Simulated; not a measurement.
# CH3+ (triplet): correlated methods under varied settings at distance C1–H2 = 3.148 Å

Aim: run CH3+ (triplet) at one geometry under a spread of methods and options, and see what each costs and gives.

Program: an electronic-structure code, Gaussian basis. Level of theory: the settings change from run to run. These are calculated values, not measurements.

23 further runs of the same task are left out: 1 for a mislabelled method, 15 that didn't finish, 7 set aside as unsound or not needed.

**1. What is computed**

The geometry derives from a PBE0/def2-TZVP stationary point (not a proven minimum). One bond is set to the value named and the two fragments are kept rigid.

4 atoms, charge 1, spin multiplicity 3.

Atoms are counted from 1 here; the program's logs count them from 0.

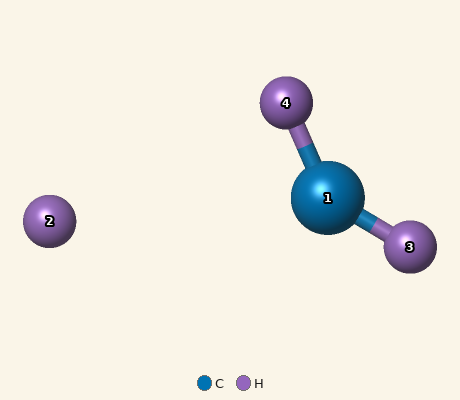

The geometry (carbon blue, hydrogen purple); atoms are numbered from 1 in the order of the file.

**2. CCSDT(Q) on UHF/STO-3G**

File in.yaml:

```yaml
crystal:
  periodic: [false, false, false]
  atoms:
    - {symbol: C, position_ang: [0.000000, -0.077428, 0.162412]}
    - {symbol: H, position_ang: [0.000000, 1.760960, -2.393020]}
    - {symbol: H, position_ang: [0.000000, -0.077428, 1.245324]}
    - {symbol: H, position_ang: [0.000000, -0.760887, -0.787623]}
basis:
  gaussian: {orbitals: STO-3G}
total_charge: 1
magnetization: {spin_polarized: true, initial_magnetization: 2}
correlation: {method: ccsdt_q, electrons: valence}
output: {forces: true}
```

Command:

```bash
dft run in.yaml --threads 1 --pin off --events-out ev --progress --plain --max-ram 2393MiB
```

The log of the run, cut to the lines that bear on the results:

```text
Functional definition: HF
  name "HF"
  cite "Fock, Z. Phys. 61, 126 (1930) doi:10.1007/BF01340294"
  parent pbe
[...]
107 factors; integrals over basis functions are off by at most 1.7e-8 eV
[...]
mean field -1049.85286113 eV, -38.5813810308 hartree, gradient 3.3e-7 eV, S^2 2.004668; 7 other end points of the search recorded, 0 dependent functions left out
determinant -1049.85286113 eV, -38.5813810308 hartree, with singles and doubles -1051.01132647 eV, -38.6239538466 hartree
determinant -1049.08997618 eV, -38.5533455257 hartree, with singles and doubles -1050.30369344 eV, -38.5979488126 hartree
1 core orbitals not correlated: weight in the atoms' cores, before any rotation towards them, 1.000 or more for the frozen orbitals, at most 0.000 for the correlated occupied ones
reference -1049.85286113 eV, -38.5813810308 hartree; 4, 2 occupied and 3, 5 virtual orbitals, 107 factors
second order -0.75655050 eV of doubles, -0.00000000 eV of singles
cycle   1  -1.00556130 eV  change   -2.5e-1 eV  update   3.9e-2
[...]
cycle  12  -1.16922852 eV  change   -1.0e-7 eV  update   1.8e-7
perturbative correction -0.00023286 eV, -0.0000085575 hartree
[...]
Total energy: -1051.02232251 eV, -38.6243579439 hartree
Atom 0 at     0.000000    -0.077428     0.162412 Å, force    -0.000000     0.093540    -3.604588 eV/Å
Atom 1 at     0.000000     1.760960    -2.393020 Å, force     0.000000     0.023805    -0.034557 eV/Å
Atom 2 at     0.000000    -0.077428     1.245324 Å, force    -0.000000    -0.259553     3.034165 eV/Å
Atom 3 at     0.000000    -0.760887    -0.787623 Å, force     0.000000     0.142208     0.604980 eV/Å
Dipole moment:    -0.000000    -0.298157     0.287585 e Å
```

Wall time 1.9 s (1 thread of Arm Neoverse V1, shared host).

From the report: ⟨S²⟩ of the determinant 2.005 (pure triplet: 2.00); correlation -1.1695 eV; T1 0.004; largest double amplitude 0.09.

**3. CASSCF(4,4)/cc-pVDZ**

in.yaml, as its differences from that of step 2:

```diff
@@ -8,6 +8,6 @@
 basis:
-  gaussian: {orbitals: STO-3G}
+  gaussian: {orbitals: cc-pVDZ}
 total_charge: 1
-magnetization: {spin_polarized: true, initial_magnetization: 2}
-correlation: {method: ccsdt_q, electrons: valence}
+magnetization: {spin_polarized: false, initial_magnetization: 2}
+correlation: {active_space: {window: {electrons: 4, orbitals: 4}, states: [{multiplicity: 3, weights: [0.5, 0.5, 1, 0.5]}]}}
 output: {forces: true}
```

The command is unchanged.

The log of the run, cut to the lines that bear on the results:

```text
Functional definition: HF
  name "HF"
  cite "Fock, Z. Phys. 61, 126 (1930) doi:10.1007/BF01340294"
  parent pbe
[...]
485 factors; integrals over basis functions are off by at most 2.0e-7 eV
[...]
mean field -1062.96518448 eV, -39.0632500258 hartree, gradient 1.4e-6 eV, S^2 2.000000; 7 other end points of the search recorded, 0 dependent functions left out
reference -1062.96518448 eV, -39.0632500258 hartree; 5, 3 occupied and 24, 26 virtual orbitals, 485 factors
state -1062.66449123 eV, -39.0521997527 hartree
state -1061.88249985 eV, -39.0234620995 hartree
state -1058.64230933 eV, -38.9043872942 hartree
state -1057.64559449 eV, -38.8677586994 hartree
[...]
Total energy: -1059.89544084 eV, -38.9504390280 hartree
Atom 0 at     0.000000    -0.077428     0.162412 Å, force     0.000000    -0.168028    -2.114056 eV/Å
Atom 1 at     0.000000     1.760960    -2.393020 Å, force    -0.000000    -0.030714     0.054002 eV/Å
Atom 2 at     0.000000    -0.077428     1.245324 Å, force     0.000000    -0.340030     0.741960 eV/Å
Atom 3 at     0.000000    -0.760887    -0.787623 Å, force     0.000000     0.538773     1.318095 eV/Å
Dipole moment:     0.000000     0.364807    -0.652759 e Å
```

Run time: 0.3 s. Hardware: 1 thread of Arm Neoverse V1, shared host.

From the report: 36 determinants; active occupations (of the averaged states) 1.78, 0.80, 0.80, 0.62.

**4. HF/def2-SVP**

File in.yaml:

```yaml
crystal:
  periodic: [false, false, false]
  atoms:
    - {symbol: C, position_ang: [0.000000, -0.077428, 0.162412]}
    - {symbol: H, position_ang: [0.000000, 1.760960, -2.393020]}
    - {symbol: H, position_ang: [0.000000, -0.077428, 1.245324]}
    - {symbol: H, position_ang: [0.000000, -0.760887, -0.787623]}
basis:
  gaussian: {orbitals: def2-SVP, fitting: {mean_field: def2-universal-jkfit}, point_charges: [{charge: 0.50, position_ang: [3.292, -0.723, -0.565]}]}
total_charge: 1
magnetization: {spin_polarized: true, initial_magnetization: 2}
hamiltonian: {xc: hf}
accuracy: high
output: {orbitals: {seedname: orbitals}}
```

Launched as before.

The log of the run:

```text
Functional definition: HF
  name "HF"
  cite "Fock, Z. Phys. 61, 126 (1930) doi:10.1007/BF01340294"
  parent pbe
  exchange = exact_x
  correlation = 0
129 factors; integrals over basis functions are off by at most 6.4e-1 eV
mean field evaluation 1: about -1055.1186 eV, gradient 1.7e1 eV
mean field evaluation 2: about -1057.1903 eV, gradient 6.5e0 eV
mean field evaluation 4: about -1058.1305 eV, gradient 3.5e0 eV
mean field evaluation 8: about -1058.1305 eV, gradient 3.5e0 eV
mean field evaluation 16: about -1059.9765 eV, gradient 2.6e-5 eV
mean field evaluation 32: about -1059.7096 eV, gradient 6.5e-1 eV
mean field evaluation 64: about -1058.2818 eV, gradient 3.3e0 eV
mean field -1059.97651646 eV, -38.9534185019 hartree, gradient 1.8e-8 eV, S^2 2.005858; 3 other end points of the search recorded, 0 dependent functions left out
reference -1059.97651646 eV, -38.9534185019 hartree; 5, 3 occupied and 24, 26 virtual orbitals, 129 factors
Total energy: -1059.97651646 eV, -38.9534185019 hartree
```

Run time: 0.15 s. Hardware: 1 thread of Arm Neoverse V1, shared host.

From the report: ⟨S²⟩ of the determinant 2.006 (pure triplet: 2.00).

**5. BCCD(T) on ROHF/6-31G**

File in.yaml:

```yaml
crystal:
  periodic: [false, false, false]
  atoms:
    - {symbol: C, position_ang: [0.000000, -0.077428, 0.162412]}
    - {symbol: H, position_ang: [0.000000, 1.760960, -2.393020]}
    - {symbol: H, position_ang: [0.000000, -0.077428, 1.245324]}
    - {symbol: H, position_ang: [0.000000, -0.760887, -0.787623]}
basis:
  gaussian: {orbitals: 6-31G}
total_charge: 1
magnetization: {spin_polarized: false, initial_magnetization: 2}
correlation: {method: bccd_t, electrons: outside_noble_gas, diis_vectors: 4}
accuracy: high
scf: {lower_state_search: full}
output: {forces: true}
```

Launched as before.

The log of the run, cut to the lines that bear on the results:

```text
Functional definition: HF
  name "HF"
  cite "Fock, Z. Phys. 61, 126 (1930) doi:10.1007/BF01340294"
  parent pbe
[...]
340 factors; integrals over basis functions are off by at most 4.9e-9 eV
[...]
mean field -1062.47842040 eV, -39.0453617760 hartree, gradient 1.1e-8 eV, S^2 2.000000; 11 other end points of the search recorded, 0 dependent functions left out
[...]
determinant -1062.47842040 eV, -39.0453617760 hartree, with singles and doubles -1064.19109553 eV, -39.1083014262 hartree
determinant -1061.74046073 eV, -39.0182422583 hartree, with singles and doubles -1063.57877100 eV, -39.0857989145 hartree
1 core orbitals not correlated: weight in the atoms' cores, before any rotation towards them, 1.000 or more for the frozen orbitals, at most 0.000 for the correlated occupied ones
reference -1062.47842040 eV, -39.0453617760 hartree; 4, 2 occupied and 10, 12 virtual orbitals, 340 factors
second order -1.25432560 eV of doubles, -0.01553785 eV of singles
cycle   1  -1.71602027 eV  change   -4.8e-2 eV  update   1.1e-2
[...]
cycle  20  -1.72318069 eV  change  -3.3e-10 eV  update  4.8e-10
perturbative correction -0.01646128 eV, -0.0006049409 hartree
[...]
Total energy: -1064.21806237 eV, -39.1092924391 hartree
Atom 0 at     0.000000    -0.077428     0.162412 Å, force    -0.000000    -0.969494    -2.264449 eV/Å
Atom 1 at     0.000000     1.760960    -2.393020 Å, force     0.000000     0.038053    -0.060942 eV/Å
Atom 2 at     0.000000    -0.077428     1.245324 Å, force     0.000000    -0.117539     0.702673 eV/Å
Atom 3 at     0.000000    -0.760887    -0.787623 Å, force     0.000000     1.048981     1.622717 eV/Å
Dipole moment:     0.000000    -0.325244     0.299212 e Å
```

It took 0.69 s on 1 thread of Arm Neoverse V1, shared host.

From the report: correlation -1.7396 eV; largest double amplitude 0.07.

**6. NEVPT2(4,7)/6-31G**

in.yaml, as its differences from that of step 5:

```diff
@@ -11,5 +11,2 @@
 magnetization: {spin_polarized: false, initial_magnetization: 2}
-correlation: {method: bccd_t, electrons: outside_noble_gas, diis_vectors: 4}
-accuracy: high
-scf: {lower_state_search: full}
-output: {forces: true}
+correlation: {method: sc_nevpt2, electrons: outside_noble_gas, active_space: {window: {electrons: 4, orbitals: 7}, states: [{multiplicity: 3, weights: [0.5, 1, 1]}, {multiplicity: 5, weights: [1]}], root: 1}}
```

Same command.

The log of the run, cut to the lines that bear on the results:

```text
Functional definition: HF
  name "HF"
  cite "Fock, Z. Phys. 61, 126 (1930) doi:10.1007/BF01340294"
  parent pbe
[...]
332 factors; integrals over basis functions are off by at most 7.3e-8 eV
[...]
mean field -1062.47842040 eV, -39.0453617759 hartree, gradient 3.0e-6 eV, S^2 2.000000; 7 other end points of the search recorded, 0 dependent functions left out
reference -1062.47842040 eV, -39.0453617759 hartree; 5, 3 occupied and 10, 12 virtual orbitals, 332 factors
state -1062.98573512 eV, -39.0640052482 hartree
state -1062.26468752 eV, -39.0375072376 hartree
state -1059.20191290 eV, -38.9249523464 hartree
state -1062.98573512 eV, -39.0640052482 hartree; corrected -1063.84541244 eV, -39.0955978069 hartree
state -1062.26468752 eV, -39.0375072376 hartree; corrected -1063.18389921 eV, -39.0712876440 hartree
state -1059.20191290 eV, -38.9249523464 hartree; corrected -1060.29219587 eV, -38.9650195062 hartree
state -1057.40436340 eV, -38.8588936204 hartree
state -1057.40436340 eV, -38.8588936204 hartree; corrected -1058.31407873 eV, -38.8923250423 hartree
Total energy: -1063.18389921 eV, -39.0712876440 hartree
```

Wall time 1.5 s (1 thread of Arm Neoverse V1, shared host).

From the report: 221 determinants; active occupations (of the averaged states) 1.69, 0.85, 0.72, 0.71, 0.02, 0.00, 0.00.

(Part 1 of 2 ends here.)
